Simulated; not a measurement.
Single-point calculation of GaN

System: GaN (P6₃mc, 4 atoms in the cell).
Method: DFT PBEsol, scalar-relativistic, plane waves, PAW, no spin polarisation.

The structure derives from a Materials Project entry.

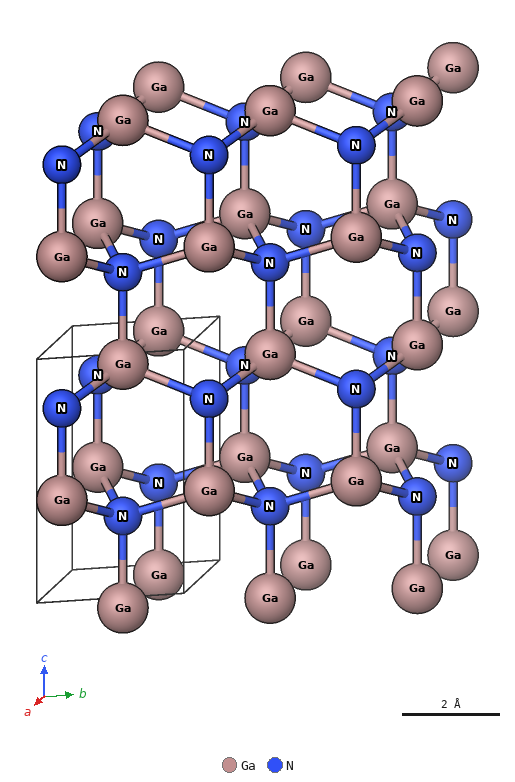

The input geometry (ball-and-stick view of the cell of the calculation, repeated 2 × 3 × 2, seen slightly off an axis). An atom can appear more than once, as a periodic image.

Input:
```yaml
crystal:
  lattice:
    - [3.1889304035, 0.0, 0.0]
    - [-1.5944652018, 2.7616947404, 0.0]
    - [0.0, 0.0, 5.19235725]
  atoms:
    - { symbol: Ga, position: [0.66666667, 0.33333333, 0.49908371] }
    - { symbol: Ga, position: [0.33333333, 0.66666667, 0.99908371] }
    - { symbol: "N", position: [0.66666667, 0.33333333, 0.87591629] }
    - { symbol: "N", position: [0.33333333, 0.66666667, 0.37591629] }
basis:
  ecutwfc: 420
kpoints:
  mp_grid: { grid: [6, 6, 4] }
hamiltonian:
  xc: pbesol
scf:
  occupations: { method: gaussian, width: 0.1 }
output:
  forces: true
  stress: true
  eigenvalues: true
```

Hardware: 8 threads of Arm Neoverse V2, 112 GiB of memory available, shared host.

Launch command:
```bash
dft run input.yaml --threads 8 --pin off --max-ram 16384MiB --backend cpu --events-out ev --progress --plain --runs-dir out
```

Log:
```
Engine: dft, aarch64-unknown-linux-gnu
Pseudopotentials: kind: paw
Pseudopotential: Ga, paw, valence charge 13, recommended cutoff 420 eV (normal), Ga.paw
Pseudopotential: N, paw, valence charge 5, recommended cutoff 420 eV (normal), N.paw
Functional definition: PBEsol
  exchange = pbesol_x
  correlation = pbesol_c
Crystal: 4 atoms, lattice volume = 45.728 Å³
Basis set: ecut = 420 eV, 917 PW (Γ), exchange–correlation on 48×48×72 points (8 copies of the dense FFT grid, shifted against one another)
Bands: 22, of which v1, the nominal top of the filled ones, is band 18 counted from 1 (17 counted from 0)
Symmetry: 12 space group operations
Space group: P63mc (ITA 186), of the structure as read, at distance tolerance 3.6e-5 Å
k-points: 21 of 144 (time reversal used)
Non-local potential: Ga, projectors of the file, l = 0: 2, l = 1: 2, l = 2: 3, l = 3: 1
Non-local potential: N, projectors of the file, l = 0: 2, l = 1: 2, l = 2: 1
PAW form: soft (Blöchl's): semilocal exchange-correlation on the pseudo side does not see the compensation charge
PAW frozen core: Ga, regenerated for the run's functional, and the local potential with it (the file was generated under x = pbe(κ = 0.804, μ = 0.2195149727645171), c = pbe(β = 0.06672455060314922))
PAW frozen core: N, regenerated for the run's functional, and the local potential with it (the file was generated under x = pbe(κ = 0.804, μ = 0.2195149727645171), c = pbe(β = 0.06672455060314922))
PAW one-centre angular grid: Ga, 590 points (default); XC on 64 Gauss nodes
PAW one-centre angular grid: N, 110 points (default); XC on 64 Gauss nodes
Initial density: superposition of atomic densities (neutral atoms: chi_scale 0, normalization atom), corrected by the library's trained network
Initial wavefunctions: pseudopotential atomic-orbital guess
Functional: x = pbesol(κ = 0.804, μ = 0.12345679012345678), c = pbesol(β = 0.046)
SCF iter   1: F=—  HF=-8245.708483 eV  |F-HF|=—  |Δ(HF+E_count)|=         —  Δρ=1.25e-2  dr2=6.95e-2  ethr=1.77e-3  ⟨swp⟩=4.6  Hψ=1785  notcnv=0
preconditioner: auto → Resta (q_TF=auto, 2.622 Å⁻¹)  ε∞=5.0  [insulator: Δε(μ)=1.749 eV  Ē_g=16.460 eV  σ=0.100 eV  W_gap=1.00  n_scr=22 (ndim 8)  ℏωp=32.9 eV  f_vac=0.009  D(μ)=0.00/eV (n_scr^D=0)  ε∞_Penn≈5.0]
SCF iter   2: F=—  HF=-8245.688897 eV  |F-HF|=—  |Δ(HF+E_count)|=   1.96e-2  Δρ=1.84e-3  dr2=1.59e-3  ethr=1.93e-4  ⟨swp⟩=2.1  Hψ=809  notcnv=0
SCF iter   3: F=—  HF=-8245.688715 eV  |F-HF|=—  |Δ(HF+E_count)|=   1.82e-4  Δρ=8.69e-4  dr2=2.57e-4  ethr=4.40e-6  ⟨swp⟩=2.1  Hψ=597  notcnv=0
SCF iter   4: F=—  HF=-8245.688738 eV  |F-HF|=—  |Δ(HF+E_count)|=   2.22e-5  Δρ=1.54e-4  dr2=1.22e-5  ethr=7.14e-7  ⟨swp⟩=2.0  Hψ=840  notcnv=0
SCF iter   5: F=—  HF=-8245.688715 eV  |F-HF|=—  |Δ(HF+E_count)|=   2.23e-5  Δρ=1.04e-4  dr2=3.12e-6  ethr=3.39e-8  ⟨swp⟩=2.0  Hψ=836  notcnv=0
SCF iter   6: F=—  HF=-8245.688717 eV  |F-HF|=—  |Δ(HF+E_count)|=   1.92e-6  Δρ=1.99e-5  dr2=1.31e-7  ethr=8.67e-9  ⟨swp⟩=2.8  Hψ=840  notcnv=0
SCF iter   7: F=-8245.688717 eV  HF=-8245.688717 eV  |F-HF|=5.16e-9  |Δ(HF+E_count)|=   7.76e-8  Δρ=3.02e-6  dr2=4.10e-9  ethr=2.78e-10  ⟨swp⟩=4.0  Hψ=1577  notcnv=0
SCF 1 converged in 7 iterations: F = -8245.688717 eV  dr2 = 4.10e-9
  greatest PAW one-centre occupation: 0.995 electrons in one spin orbital (limit 2), on the Ga atom at site 1 (counted from 0), in its partial waves of l = 2
```

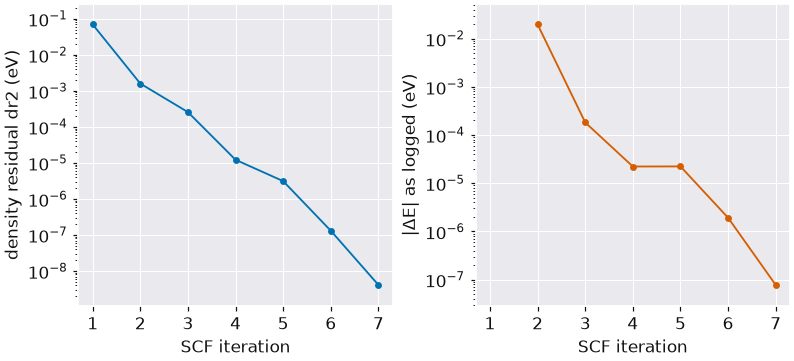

Convergence of the self-consistent field: density residual dr2 and size of the energy change against the SCF iteration. The residual falls at every step.

```
SCF converged after 7 iterations
Free energy (F): -8245.688717 eV
Harris-Foulkes:  -8245.688717 eV  (|F-HF|=5.16e-9)
Internal energy: -8245.688717 eV  (E = F + TS)
E sigma→0 (E₀):  -8245.688717 eV
Fermi energy:    10.466145 eV
--- Per-component energies (eV) ---
  E_band       = -15.671113
  E_kinetic    = 493.117196
  E_local      = -3905.798507  (includes V_loc(G=0)·N_el)
  E_nonlocal   = 951.043420
  E_hartree    = 1794.030134
  E_xc         = -255.231696
  E_vxc        = -267.538158  (∫ρ·V_xc dr)
  E_paw        = -4152.126517  (= ΣΔE_a)
  E_vpaw       = -874.556208  (= ΣTr[D̂ρ^β])
  E_aug_tail   = 0.000113  (compensation charges beyond the density's cutoff)
  E_ewald      = -3172.505015
  E_core_change = 1.782153  (= ΣΔE_core)
  E_smearing   = -0.000000  (= −TS)
  E_closure    = 0.000000  (closes the sum)
  Σ components = -8245.688717   (vs F -8245.688717, Δ=0.00e0)
--- Forces (eV/Å), atoms counted from 1 ---
  atom   1  Ga    -0.00000000    -0.00000000     0.00559050
  atom   2  Ga     0.00000000     0.00000000     0.00559050
  atom   3  N     -0.00000000    -0.00000000    -0.00559315
  atom   4  N      0.00000000     0.00000000    -0.00559315
  max |Σ_I F_I| component: 5.30e-6 eV/Å
--- Stress (GPa, compression-positive) ---
       -1.034127      -0.000000      -0.000000
       -0.000000      -1.034127       0.000000
       -0.000000       0.000000      -0.970246
  P = ⅓ Tr σ = -1.0128 GPa (-10.128 kbar)
--- Band table (eV; the first three rows and the last of 21) ---
  k-point 0: bands = ["-6.4200", "-5.5057", "-3.9363", "-3.9214", "-3.9214", "-3.8607", "-3.8607", "-3.6693", "-3.6693", "-3.5709", "-3.5709", "-2.3002", "2.4283", "8.4999", "8.4999", "9.5050", "9.5433", "9.5433", "11.3853", "13.7026", "18.6257", "19.3233"]
  k-point 1: bands = ["-6.2430", "-5.5781", "-3.9178", "-3.9178", "-3.8797", "-3.8745", "-3.8745", "-3.6499", "-3.6499", "-3.5807", "-3.5807", "-2.8594", "3.4917", "7.9891", "8.6465", "8.6465", "9.3840", "9.3840", "12.5935", "13.8119", "18.2336", "18.9568"]
  k-point 2: bands = ["-5.8541", "-5.8541", "-3.9010", "-3.9010", "-3.9010", "-3.9010", "-3.6108", "-3.6108", "-3.6108", "-3.6108", "-3.5833", "-3.5833", "5.6729", "5.6729", "9.0089", "9.0089", "9.0089", "9.0089", "13.7139", "13.7139", "17.8958", "17.8958"]
  k-point 20: bands = ["-5.3353", "-5.3353", "-3.8030", "-3.8030", "-3.7867", "-3.7867", "-3.6488", "-3.6488", "-3.6244", "-3.6244", "-1.8472", "-1.8472", "3.3335", "3.3335", "5.2975", "5.2975", "8.0589", "8.0589", "15.8551", "15.8551", "16.7360", "16.7360"]
```

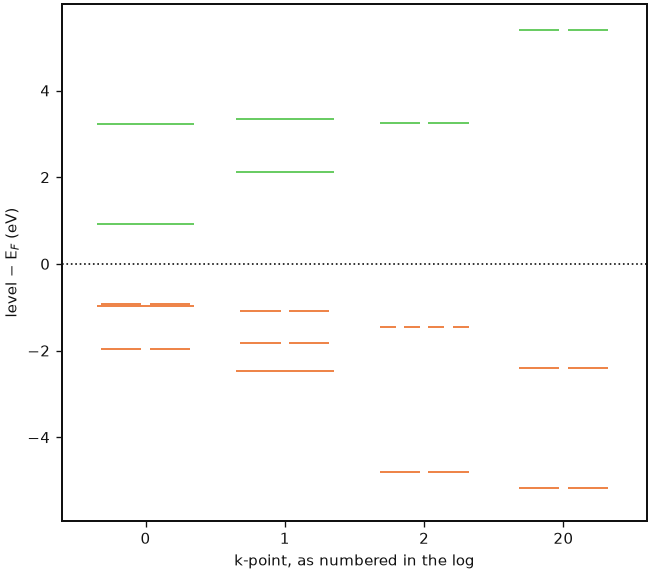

Kohn–Sham levels near the Fermi level (dotted) at the few k-points that the log prints; levels within 0.02 eV of each other stand side by side. Among these points the highest filled and lowest empty levels are 1.84 eV apart, which is the gap on the mesh.

Key numbers:

- outcome: converged
- space group (tolerance 0.01 Å): P6₃mc (186)
- electrons treated: 36
- free energy: −8245.6887 eV
- Fermi energy: 10.466 eV
- gap on the k-point mesh: 1.84 eV
- pressure: −1.01 GPa
- largest force (length of the vector): 0.006 eV/Å
- wall time: 0.92 s (CPU time 2.5 s)
- peak memory: 0.37 GiB
